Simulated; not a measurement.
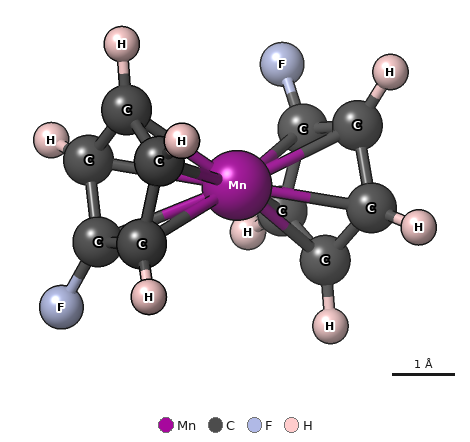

Figure 1. The structure as given in the input (ball-and-stick view, seen at a tilt). Sticks mark near contacts.

## Geometry relaxation, with input and output: C10H8F2Mn (part 1 of 2)

System: C10H8F2Mn (Mn(C5H4F)2), multiplicity 6.
Method: UKS r2SCAN-D4/def2-SVP.

The geometry: GFN2-xTB start. Figures and captions count atoms from 1; the log counts them from 0 in places.

The input:
```yaml
crystal:
  periodic: [false, false, false]
  atoms:
    - {symbol: Mn, position_ang: [-0.230940, 0.249700, -0.000840]}
    - {symbol: C, position_ang: [1.183490, 0.172080, 2.023450]}
    - {symbol: F, position_ang: [2.515350, 0.327690, 2.163890]}
    - {symbol: C, position_ang: [0.236420, 1.216880, 2.126770]}
    - {symbol: C, position_ang: [-1.046900, 0.601700, 2.112900]}
    - {symbol: C, position_ang: [-0.868130, -0.802170, 1.994030]}
    - {symbol: C, position_ang: [0.523560, -1.073810, 1.931990]}
    - {symbol: H, position_ang: [0.458790, 2.243680, 2.369390]}
    - {symbol: H, position_ang: [-1.974240, 1.097970, 2.360240]}
    - {symbol: H, position_ang: [-1.640010, -1.547770, 2.110700]}
    - {symbol: H, position_ang: [0.996500, -2.040760, 1.969910]}
    - {symbol: C, position_ang: [-0.203380, -1.183580, -2.017620]}
    - {symbol: F, position_ang: [-0.400320, -2.510650, -2.150580]}
    - {symbol: C, position_ang: [-1.218240, -0.205290, -2.125830]}
    - {symbol: C, position_ang: [-0.563670, 1.058400, -2.117950]}
    - {symbol: C, position_ang: [0.834110, 0.836760, -1.998100]}
    - {symbol: C, position_ang: [1.062470, -0.562420, -1.929520]}
    - {symbol: H, position_ang: [-2.251670, -0.396980, -2.366270]}
    - {symbol: H, position_ang: [-1.030730, 1.999410, -2.370800]}
    - {symbol: H, position_ang: [1.603290, 1.584460, -2.120100]}
    - {symbol: H, position_ang: [2.014250, -1.065300, -1.965670]}
basis:
  gaussian: {orbitals: def2-SVP}
magnetization: {spin_polarized: true, initial_magnetization: 5}
hamiltonian: {xc: r2scan, dispersion: d4}
scf: {lower_state_search: "off"}
output: {orbitals: {seedname: orbitals}}
relax: {f_tol: 0.03, max_steps: 70}
```

Machine: 8 threads of Arm Neoverse N1, 23 GiB of memory available, shared host.

Command:
```bash
dft run in.yaml --threads 8 --pin off --events-out ev --progress --plain --max-ram 19148MiB
```

What the program printed:
```
Functional definition: r2SCAN
  name "r2SCAN"
  cite "Furness, Kaplan, Ning, Perdew & Sun, J. Phys. Chem. Lett. 11, 8208 (2020) doi:10.1021/acs.jpclett.0c02405"
  cite "Furness, Kaplan, Ning, Perdew & Sun, J. Phys. Chem. Lett. 11, 9248 (2020) doi:10.1021/acs.jpclett.0c03077"
  parent r2scan
  parameter k0 = 0.174
  parameter k1 = 0.065
  parameter a1 = 4.9479
  exchange = r2scan_x(k0 = k0, k1 = k1, a1 = a1)
  correlation = r2scan_c
these checks for a lower state are left out or cut short: stability, starts, cluster_reference, orbital_swaps, neighbouring_geometries, increment
2767 factors; their error is unknown
mean field evaluation 1: about -47212.5150 eV, gradient 5.6e1 eV
mean field evaluation 2: about -47197.5221 eV, gradient 8.0e1 eV
mean field evaluation 4: about -47229.4977 eV, gradient 5.7e0 eV
mean field evaluation 8: about -47229.6769 eV, gradient 3.4e-1 eV
mean field evaluation 16: about -47229.5132 eV, gradient 5.2e-3 eV
mean field -47229.51323574 eV, -1735.6525980994 hartree, gradient 2.6e-6 eV, S^2 8.759357; 0 other end points of the search recorded, 0 dependent functions left out
the calculation of the forces begins
reference -47229.51326096 eV, -1735.6525990262 hartree; 58, 53 occupied and 181, 186 virtual orbitals, 2767 factors
relax step   1: F+E_penalty+E_count = -47229.70761056 eV  Δ(F+E_penalty+E_count) = +0.000e0 eV  max|allowed force component| = 6.084e-1 eV/Å  Δτ_max = 0.0000 Å  (23 SCF iters, accepted)
these checks for a lower state are left out or cut short: stability, starts, cluster_reference, orbital_swaps, neighbouring_geometries, increment
2767 factors; their error is unknown
mean field evaluation 32: about -47229.6925 eV, gradient 3.9e-1 eV
mean field -47229.69311980 eV, -1735.6592087169 hartree, gradient 3.3e-6 eV, S^2 8.760083; 0 other end points of the search recorded, 0 dependent functions left out
[... from here on the field's lines of each further geometry are left out, up to the last ...]
relax step   2: F+E_penalty+E_count = -47229.89009327 eV  Δ(F+E_penalty+E_count) = -1.825e-1 eV  max|allowed force component| = 6.246e-1 eV/Å  Δτ_max = 0.1845 Å  (29 SCF iters, accepted)
relax step   3: F+E_penalty+E_count = -47229.92322114 eV  Δ(F+E_penalty+E_count) = -3.313e-2 eV  max|allowed force component| = 3.085e-1 eV/Å  Δτ_max = 0.0475 Å  (24 SCF iters, accepted)
relax step   4: F+E_penalty+E_count = -47229.92913072 eV  Δ(F+E_penalty+E_count) = -5.910e-3 eV  max|allowed force component| = 7.566e-2 eV/Å  Δτ_max = 0.0287 Å  (23 SCF iters, accepted)
relax step   5: F+E_penalty+E_count = -47229.93224506 eV  Δ(F+E_penalty+E_count) = -3.114e-3 eV  max|allowed force component| = 6.604e-2 eV/Å  Δτ_max = 0.0399 Å  (23 SCF iters, accepted)
relax step   6: F+E_penalty+E_count = -47229.93606866 eV  Δ(F+E_penalty+E_count) = -3.824e-3 eV  max|allowed force component| = 1.470e-1 eV/Å  Δτ_max = 0.0860 Å  (22 SCF iters, accepted)
relax step   7: F+E_penalty+E_count = -47229.93784710 eV  Δ(F+E_penalty+E_count) = -1.778e-3 eV  max|allowed force component| = 9.830e-2 eV/Å  Δτ_max = 0.0499 Å  (23 SCF iters, accepted)
relax step   8: F+E_penalty+E_count = -47229.93933816 eV  Δ(F+E_penalty+E_count) = -1.491e-3 eV  max|allowed force component| = 2.764e-2 eV/Å  Δτ_max = 0.0504 Å  (23 SCF iters, accepted)
relax step   9: F+E_penalty+E_count = -47229.94105255 eV  Δ(F+E_penalty+E_count) = -1.714e-3 eV  max|allowed force component| = 1.237e-1 eV/Å  Δτ_max = 0.0813 Å  (23 SCF iters, accepted)
relax step  10: F+E_penalty+E_count = -47229.94122924 eV  Δ(F+E_penalty+E_count) = -1.767e-4 eV  max|allowed force component| = 2.930e-1 eV/Å  Δτ_max = 0.1594 Å  (23 SCF iters, accepted)
relax step  11: F+E_penalty+E_count = -47229.94619440 eV  Δ(F+E_penalty+E_count) = -4.965e-3 eV  max|allowed force component| = 1.551e-1 eV/Å  Δτ_max = 0.0201 Å  (24 SCF iters, accepted)
relax step  12: F+E_penalty+E_count = -47229.95064597 eV  Δ(F+E_penalty+E_count) = -4.452e-3 eV  max|allowed force component| = 5.455e-2 eV/Å  Δτ_max = 0.0746 Å  (22 SCF iters, accepted)
relax step  13: F+E_penalty+E_count = -47229.95413761 eV  Δ(F+E_penalty+E_count) = -3.492e-3 eV  max|allowed force component| = 1.256e-1 eV/Å  Δτ_max = 0.1985 Å  (29 SCF iters, accepted)
relax step  14: F+E_penalty+E_count = -47229.95887896 eV  Δ(F+E_penalty+E_count) = -4.741e-3 eV  max|allowed force component| = 8.741e-2 eV/Å  Δτ_max = 0.0450 Å  (24 SCF iters, accepted)
relax step  15: F+E_penalty+E_count = -47229.96331345 eV  Δ(F+E_penalty+E_count) = -4.434e-3 eV  max|allowed force component| = 2.991e-2 eV/Å  Δτ_max = 0.0580 Å  (22 SCF iters, accepted)
relax step  16: F+E_penalty+E_count = -47229.96697964 eV  Δ(F+E_penalty+E_count) = -3.666e-3 eV  max|allowed force component| = 8.826e-2 eV/Å  Δτ_max = 0.1474 Å  (23 SCF iters, accepted)
relax step  17: F+E_penalty+E_count = -47229.96904862 eV  Δ(F+E_penalty+E_count) = -2.069e-3 eV  max|allowed force component| = 6.903e-2 eV/Å  Δτ_max = 0.0689 Å  (22 SCF iters, accepted)
the calculation of the forces begins
reference -47229.76491103 eV, -1735.6618469958 hartree; 58, 53 occupied and 181, 186 virtual orbitals, 2767 factors
relax step  18: F+E_penalty+E_count = -47229.97063939 eV  Δ(F+E_penalty+E_count) = -1.591e-3 eV  max|allowed force component| = 2.899e-2 eV/Å  Δτ_max = 0.0639 Å  (22 SCF iters, accepted)
these checks for a lower state are left out or cut short: stability, starts, cluster_reference, orbital_swaps, neighbouring_geometries, increment
2767 factors; their error is unknown
mean field -47229.76540028 eV, -1735.6618649755 hartree, gradient 2.8e-6 eV, S^2 8.766198; 0 other end points of the search recorded, 0 dependent functions left out
the calculation of the forces begins
reference -47229.76542378 eV, -1735.6618658390 hartree; 58, 53 occupied and 181, 186 virtual orbitals, 2767 factors
relax step  19: F+E_penalty+E_count = -47229.97143091 eV  Δ(F+E_penalty+E_count) = -7.915e-4 eV  max|allowed force component| = 2.707e-2 eV/Å  Δτ_max = 0.0756 Å  (22 SCF iters, accepted)
```

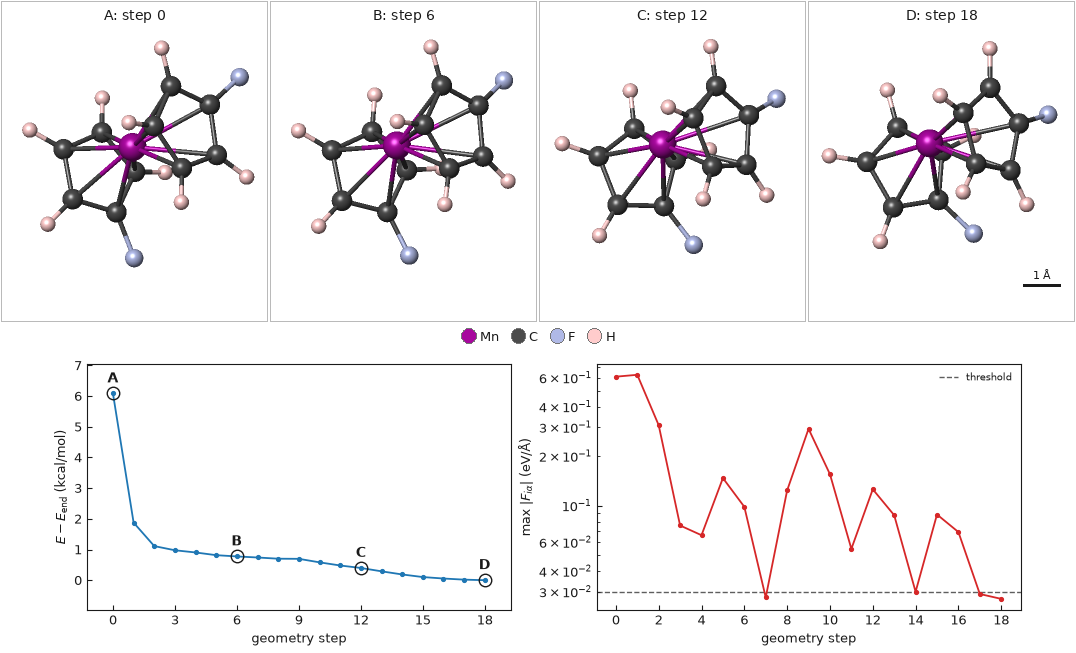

Figure 2. Frames of the relaxation (ball-and-stick view, seen at a tilt) above the curves, on which the letters mark them (the first geometry is step 0 here and step 1 in the log).

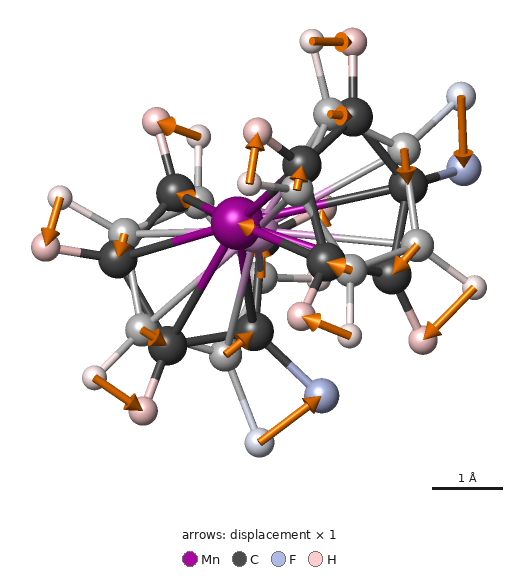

Figure 3. Start (faint) and end (solid) with the displacements as orange arrows, at true length (ball-and-stick view, seen at a tilt). The two geometries are laid on each other by the best rigid fit. The largest moves after the best rigid fit, 1.12 Å, are those of F3 and F13. By element the largest moves are F 1.12 Å, H 1.06 Å, C 0.57 Å, Mn 0.33 Å. Distances before and after: Mn1–C16 2.338 → 2.298 Å, Mn1–C2 2.471 → 2.505 Å, Mn1–C12 2.474 → 2.508 Å, Mn1–C15 2.291 → 2.266 Å. Among the angles that change: Mn1–C17–H21 130.2° → 121.8°, Mn1–C16–H20 126.5° → 119.4°, Mn1–C2–F3 130.3° → 123.4°. Over 18 geometry steps the energy falls by 6.08 kcal/mol. The largest force component goes from 0.61 to 0.027 eV/Å. (Atoms are counted from 1 in the order of the input.)

```
Total energy: -47229.97145441 eV, -1735.6694373251 hartree
Atom 0 at    -0.463554     0.490756    -0.001659 Å, force     0.006074    -0.013089     0.000106 eV/Å
Atom 1 at     1.092246    -0.321191     1.785602 Å, force    -0.008281     0.001379     0.001655 eV/Å
Atom 2 at     2.377917    -0.614664     1.564225 Å, force    -0.027070     0.004444     0.004750 eV/Å
Atom 3 at     0.606009     0.968679     2.097515 Å, force    -0.013747    -0.014353    -0.001650 eV/Å
Atom 4 at    -0.819653     0.847607     2.206659 Å, force     0.015556    -0.019979     0.008942 eV/Å
Atom 5 at    -1.170405    -0.514143     1.945230 Å, force     0.014078     0.012420     0.003072 eV/Å
Atom 6 at     0.026143    -1.242173     1.666594 Å, force     0.000152     0.025373    -0.004419 eV/Å
Atom 7 at     1.209806     1.862354     2.258321 Å, force    -0.007443    -0.013869    -0.003458 eV/Å
Atom 8 at    -1.502828     1.634945     2.531388 Å, force     0.009707    -0.009121    -0.007646 eV/Å
Atom 9 at    -2.175864    -0.936422     1.997267 Å, force     0.015556     0.006463    -0.001787 eV/Å
Atom 10 at     0.118064    -2.293452     1.392968 Å, force    -0.001957     0.012377     0.005924 eV/Å
Atom 11 at     0.294640    -1.110616    -1.776419 Å, force    -0.001916     0.008087    -0.000290 eV/Å
Atom 12 at     0.546420    -2.403140    -1.543987 Å, force    -0.003113     0.026367    -0.004450 eV/Å
Atom 13 at    -0.978539    -0.586159    -2.094335 Å, force     0.016332     0.013725     0.005439 eV/Å
Atom 14 at    -0.812231     0.833770    -2.213899 Å, force     0.019882    -0.013812    -0.008687 eV/Å
Atom 15 at     0.559728     1.143413    -1.952953 Å, force    -0.011282    -0.013321    -0.006930 eV/Å
Atom 16 at     1.249146    -0.073695    -1.664204 Å, force    -0.025637     0.002305     0.003160 eV/Å
Atom 17 at    -1.891127    -1.162416    -2.249705 Å, force     0.013924     0.007092     0.002789 eV/Å
Atom 18 at    -1.577058     1.539231    -2.544651 Å, force     0.008289    -0.009366     0.006853 eV/Å
Atom 19 at     1.014214     2.134187    -2.014493 Å, force    -0.007045    -0.014554     0.002375 eV/Å
```

Cost: the r2SCAN-D4/def2-SVP relaxation behind this (21 atoms in its input) needed 3.6 min (wall time) on 8 threads of Arm Neoverse N1. The machine was shared with other jobs. The program was a development build.
